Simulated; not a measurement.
**Single-point calculation, with input and output: Cu3O2**

The run: single-point calculation of Cu3O2 (I4/mmm, 5 atoms in the cell). Method and program: DFT LDA, scalar-relativistic, plane waves, PAW, PAW set soft_1, no spin polarisation.

The structure derives from a Materials Project entry. Figures and captions count atoms from 1; the log counts them from 0 in places.

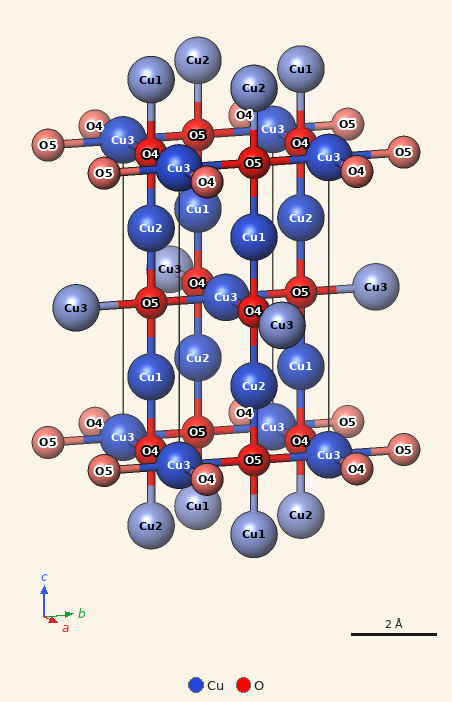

*The structure as given in the input (ball-and-stick view of the cell 2 times as large as that of the calculation, set on its symmetry axes, seen slightly off an axis; neighbours outside the cell are drawn fainter; atoms are numbered from 1 in the order of the input).*

Near neighbours in the crystal (not all of them lie inside the picture): Cu has 2 O at 1.79 Å; Cu has 4 O at 1.90 Å; O has 4 Cu at 1.79 to 1.90 Å.

## Summary

| quantity | value |
| --- | --- |
| outcome | converged |
| space group (tolerance 0.01 Å) | I4/mmm (139) |
| electrons treated | 69 |
| free energy | −20774.2176 eV |
| Fermi energy | 12.744 eV |
| gap on the k-point mesh | none (metallic) |
| pressure | 8.83 GPa |
| largest force (length of the vector) | under 0.001 eV/Å |
| hardware | 4 threads of Arm Neoverse N1, 98 GiB of memory available, shared host |
| wall time | 35 s (CPU time 2.3 min) |
| peak memory | 0.74 GiB |

## Notes

Warnings of the run: the PAW datasets were made with another functional. The run has no spin polarisation, so a magnetic state may lie lower. The cell is under a pressure of 8.8 GPa at this level, so it is not at its equilibrium volume.

## Input
```yaml
crystal:
  lattice:
    - [-1.89635, 1.89635, 3.5884925292]
    - [1.89635, -1.89635, 3.5884925292]
    - [1.89635, 1.89635, -3.5884925292]
  atoms:
    - { symbol: Cu, position: [0.25, 0.75, 0.5] }
    - { symbol: Cu, position: [0.75, 0.25, 0.5] }
    - { symbol: Cu, position: [0.0, 0.0, 0.0] }
    - { symbol: O, position: [0.0, 0.5, 0.5] }
    - { symbol: O, position: [0.5, 0.0, 0.5] }
basis:
  ecutwfc: 520.0
kpoints:
  mp_grid: { grid: [14, 14, 14] }
hamiltonian:
  xc: lda
  pseudopotentials: { kind: paw, paw: { folder: soft_1 } }
scf:
  occupations: { method: gaussian, width: 0.15 }
output:
  forces: true
  stress: true
  eigenvalues: true
  write_density: true
  write_potential: true
  elf: true
  volumetric_format: npy
```

Command:
```bash
dft run input.yaml --threads 4 --pin off --max-ram 8192MiB --backend cpu --events-out ev --progress --plain --runs-dir out
```

## What the program printed
```
Warning: [file] the record states the generating functional pbe (its physics header spells it `PBE`), which answers neither for hamiltonian.xc's functional nor for the lda family's — results may be inconsistent (PPs are generated against a specific XC)
Warning: [file] the record states the generating functional pbe (its physics header spells it `PBE`), which answers neither for hamiltonian.xc's functional nor for the lda family's — results may be inconsistent (PPs are generated against a specific XC)
Engine: dft, aarch64-unknown-linux-gnu
Pseudopotentials: kind: paw
Pseudopotential: Cu, paw, valence charge 19, recommended cutoff 420 eV (normal), [file]
Pseudopotential: O, paw, valence charge 6, recommended cutoff 420 eV (normal), [file]
Functional definition: SPW92
  exchange = slater_x
  correlation = pw_c
Crystal: 5 atoms, lattice volume = 51.619 Å³
Basis set: ecut = 520 eV, 1353 PW (Γ)
Bands: 42, of which v1, the nominal top of the filled ones, is band 35 counted from 1 (34 counted from 0)
Symmetry: 16 space group operations
Space group: I4/mmm (ITA 139), of the structure as read, at distance tolerance 3.7e-5 Å
k-points: 244 of 2744
Non-local potential: Cu, projectors of the file, l = 0: 3, l = 1: 2, l = 2: 3, l = 3: 1
Non-local potential: O, projectors of the file, l = 0: 2, l = 1: 2, l = 2: 1
PAW form: soft (Blöchl's): semilocal exchange-correlation on the pseudo side does not see the compensation charge
PAW frozen core: Cu, regenerated for the run's functional, and the local potential with it (the file was generated under x = pbe(κ = 0.804, μ = 0.2195149727645171), c = pbe(β = 0.06672455060314922))
PAW frozen core: O, regenerated for the run's functional, and the local potential with it (the file was generated under x = pbe(κ = 0.804, μ = 0.2195149727645171), c = pbe(β = 0.06672455060314922))
PAW one-centre angular grid: Cu, 590 points (default); XC on 64 Gauss nodes
PAW one-centre angular grid: O, 110 points (default); XC on 64 Gauss nodes
Initial density: superposition of atomic densities (chi_scale 0.1, normalization cell, long waves kept (reshape's long-wave potential 0.02 eV rms))
Initial wavefunctions: pseudopotential atomic-orbital guess
Functional: x = slater, c = lda
SCF iter   1: F=—  HF=-20774.548339 eV  |F-HF|=—  |Δ(HF+E_count)|=         —  Δρ=1.08e-1  dr2=3.48e0  ethr=3.10e-3  ⟨swp⟩=5.5  Hψ=33404  notcnv=0  defer=43
preconditioner: auto → LDOS  [metal: Δε(μ)=0.011 eV  Ē_g=11.702 eV  σ=0.150 eV  W_gap=0.04  n_scr=14 (ndim 8)  ℏωp=34.7 eV  f_vac=0.047  D(μ)=1.06/eV (n_scr^D=10)  β→1.0]
SCF iter   2: F=—  HF=-20776.021318 eV  |F-HF|=—  |Δ(HF+E_count)|=    1.47e0  Δρ=1.27e-1  dr2=4.93e0  ethr=3.10e-3  ⟨swp⟩=3.0  Hψ=22794  notcnv=0  defer=524
SCF iter   3: F=—  HF=-20774.269682 eV  |F-HF|=—  |Δ(HF+E_count)|=    1.75e0  Δρ=2.91e-2  dr2=3.02e-1  ethr=3.10e-3  ⟨swp⟩=2.4  Hψ=20372  notcnv=0  defer=528
SCF iter   4: F=—  HF=-20774.238161 eV  |F-HF|=—  |Δ(HF+E_count)|=   3.15e-2  Δρ=1.92e-2  dr2=1.18e-1  ethr=4.38e-4  ⟨swp⟩=1.9  Hψ=12218  notcnv=0  defer=529
SCF iter   5: F=—  HF=-20774.220431 eV  |F-HF|=—  |Δ(HF+E_count)|=   1.77e-2  Δρ=6.67e-3  dr2=1.43e-2  ethr=1.71e-4  ⟨swp⟩=2.0  Hψ=12837  notcnv=0  defer=529
SCF iter   6: F=—  HF=-20774.218022 eV  |F-HF|=—  |Δ(HF+E_count)|=   2.41e-3  Δρ=3.25e-3  dr2=3.50e-3  ethr=2.07e-5  ⟨swp⟩=2.0  Hψ=14987  notcnv=0  defer=524
SCF iter   7: F=—  HF=-20774.217645 eV  |F-HF|=—  |Δ(HF+E_count)|=   3.77e-4  Δρ=1.42e-3  dr2=7.19e-4  ethr=5.07e-6  ⟨swp⟩=1.0  Hψ=10244  notcnv=0  defer=522
SCF iter   8: F=—  HF=-20774.217575 eV  |F-HF|=—  |Δ(HF+E_count)|=   7.01e-5  Δρ=5.74e-4  dr2=1.16e-4  ethr=1.04e-6  ⟨swp⟩=1.0  Hψ=9736  notcnv=0  defer=522
SCF iter   9: F=—  HF=-20774.217559 eV  |F-HF|=—  |Δ(HF+E_count)|=   1.51e-5  Δρ=5.57e-5  dr2=1.06e-6  ethr=1.68e-7  ⟨swp⟩=1.7  Hψ=10615  notcnv=0  defer=522
SCF iter  10: F=—  HF=-20774.217561 eV  |F-HF|=—  |Δ(HF+E_count)|=   1.49e-6  Δρ=1.06e-5  dr2=3.32e-8  ethr=1.45e-10  ⟨swp⟩=12.0  Hψ=75803  notcnv=0
SCF iter  11: F=-20774.217561 eV  HF=-20774.217561 eV  |F-HF|=2.51e-10  |Δ(HF+E_count)|=   2.51e-9  Δρ=1.39e-6  dr2=3.30e-10  ethr=4.82e-11  ⟨swp⟩=5.9  Hψ=55182  notcnv=0
SCF 1 converged in 11 iterations: F = -20774.217561 eV  dr2 = 3.30e-10
  greatest PAW one-centre occupation: 1.000 electrons in one spin orbital (limit 2), on the Cu atom at site 1 (counted from 0), in its partial waves of l = 0
```

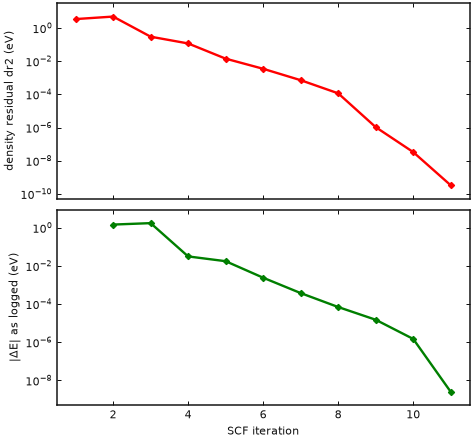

*Convergence of the self-consistent field: density residual dr2 and size of the energy change against the SCF iteration.*

The residual falls almost steadily, with no more than small rises.

```
SCF converged after 11 iterations
Free energy (F): -20774.217561 eV
Harris-Foulkes:  -20774.217561 eV  (|F-HF|=2.51e-10)
Internal energy: -20774.199838 eV  (E = F + TS)
E sigma→0 (E₀):  -20774.208700 eV
Entropy (-TS):   -0.017722 eV (-3.544 meV/atom)
Fermi energy:    12.744233 eV
--- Per-component energies (eV) ---
  E_band       = -1272.581160
  E_kinetic    = 1121.128997
  E_local      = -15755.083793  (includes V_loc(G=0)·N_el)
  E_nonlocal   = 2794.345412
  E_hartree    = 6661.567473
  E_xc         = -346.327925
  E_vxc        = -447.457326  (∫ρ·V_xc dr)
  E_paw        = -5536.989143  (= ΣΔE_a)
  E_vpaw       = -2308.650101  (= ΣTr[D̂ρ^β])
  E_aug_tail   = 0.001503  (compensation charges beyond the density's cutoff)
  E_ewald      = -9714.385186
  E_core_change = 1.542826  (= ΣΔE_core)
  E_smearing   = -0.017722  (= −TS)
  E_closure    = -0.000000  (closes the sum)
  Σ components = -20774.217561   (vs F -20774.217561, Δ=0.00e0)
--- Forces (eV/Å), atoms counted from 1 ---
  atom   1  Cu     0.00000000     0.00000000     0.00000000
  atom   2  Cu     0.00000000     0.00000000     0.00000000
  atom   3  Cu     0.00000000     0.00000000    -0.00000000
  atom   4  O      0.00000000     0.00000000    -0.00000000
  atom   5  O      0.00000000     0.00000000     0.00000000
  max |Σ_I F_I| component: 3.47e-18 eV/Å
--- Stress (GPa, compression-positive) ---
        9.934972      -0.000000       0.000000
       -0.000000       9.934972       0.000000
        0.000000       0.000000       6.622738
  P = ⅓ Tr σ = 8.8309 GPa (88.309 kbar)
--- Band table (eV; the first three rows and the last of 244) ---
  k-point 0: bands = ["-99.5818", "-99.0697", "-99.0651", "-57.4253", "-57.4253", "-57.3728", "-57.0964", "-57.0937", "-56.8137", "-56.8137", "-56.7841", "-56.7841", "-7.3672", "-5.6052", "5.2801", "6.0652", "6.0652", "6.7257", "6.9851", "8.8309", "8.9788", "8.9788", "9.0800", "9.8851", "9.9125", "9.9728", "9.9728", "10.2018", "10.4659", "10.4659", "10.7940", "11.0498", "11.5521", "11.5521", "13.1788", "13.3167", "17.9027", "17.9027", "20.2667", "20.3794", "23.7263", "24.0445"]
  k-point 1: bands = ["-99.5818", "-99.0696", "-99.0652", "-57.4254", "-57.4253", "-57.3727", "-57.0965", "-57.0937", "-56.8138", "-56.8121", "-56.7857", "-56.7840", "-7.3262", "-5.6235", "5.2363", "5.9621", "6.0753", "6.7252", "7.0400", "8.7230", "8.9932", "9.0051", "9.1195", "9.5499", "9.6224", "9.9207", "10.2858", "10.4466", "10.4519", "10.5062", "10.9342", "10.9987", "11.5771", "11.5962", "13.0797", "13.3945", "17.3333", "18.1361", "20.4365", "20.9403", "23.9187", "24.1685"]
  k-point 2: bands = ["-99.5818", "-99.0692", "-99.0655", "-57.4257", "-57.4252", "-57.3724", "-57.0965", "-57.0937", "-56.8141", "-56.8077", "-56.7902", "-56.7837", "-7.2087", "-5.6742", "5.1160", "5.6852", "6.0848", "6.7257", "7.1504", "8.3493", "9.0230", "9.0803", "9.2291", "9.3347", "9.3693", "9.9736", "10.3829", "10.4189", "10.5198", "10.5432", "10.8674", "11.3957", "11.6462", "11.8042", "12.8749", "13.5991", "16.2977", "18.7120", "20.9092", "21.8394", "24.2604", "24.6024"]
  k-point 243: bands = ["-99.5818", "-99.0699", "-99.0649", "-57.4256", "-57.4256", "-57.3699", "-57.0991", "-57.0940", "-56.8133", "-56.8133", "-56.7842", "-56.7842", "-6.8865", "-6.0515", "3.7888", "6.6487", "6.6487", "7.8492", "8.2038", "8.3481", "8.5679", "8.5679", "8.7737", "8.7737", "9.2391", "9.5030", "9.9803", "10.2245", "10.5664", "10.5664", "10.6920", "11.0481", "11.2958", "12.1738", "12.1738", "16.7985", "17.5344", "19.1736", "19.1736", "20.1250", "23.7320", "26.9776"]
```

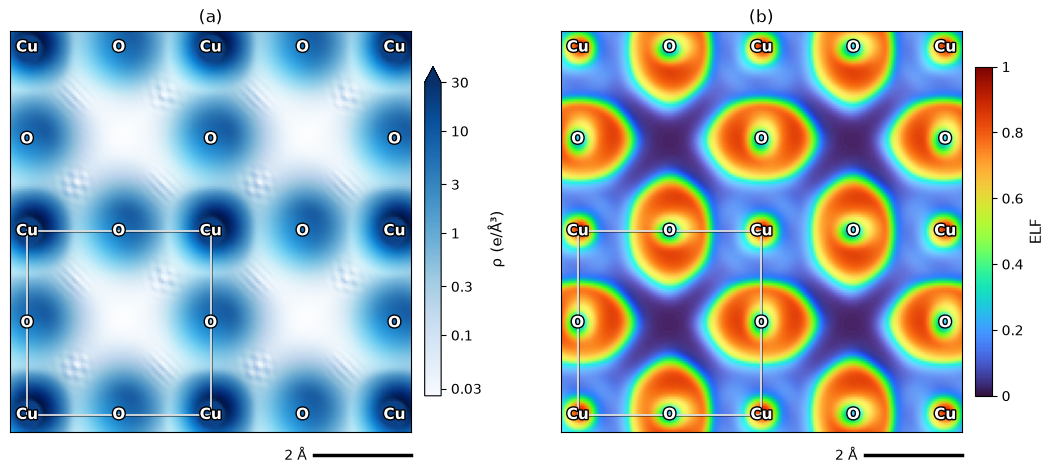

*(a) valence pseudo-density; (b) ELF on the (001) plane of the conventional cell.*

Cu–O (1.90 Å): ρ at the midpoint is about 0.72 e/Å³; the ELF is about 0.20 at the midpoint; a polar contact without a shared pair, in a metal. Away from the nuclei the density in this plane falls to 0.03 e/Å³ at its lowest. The strong features right at Cu lie inside the PAW spheres (semicore, d or f shells) and say nothing about bonding. The fields are those of the smooth PAW valence density.

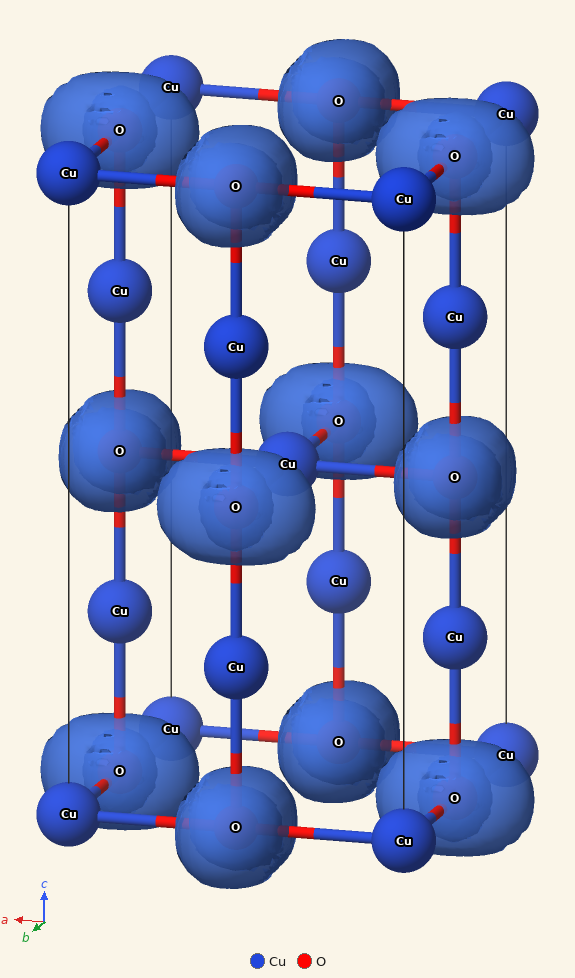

*Isosurface of the electron localisation function at 0.75 (blue), seen at an oblique angle. Only the valence region is drawn (cores and ρ < 0.01 e/Å³ removed). Sticks mark near contacts. The outline is the cell set on symmetry axes.*

Values along the shortest contacts: Cu–O (1.79 Å): the ELF is about 0.25 at the midpoint; no shared pair; the contact is polar. Cu–O (1.90 Å): the ELF is about 0.20 at the midpoint (a polar contact without a shared pair, in a metal).
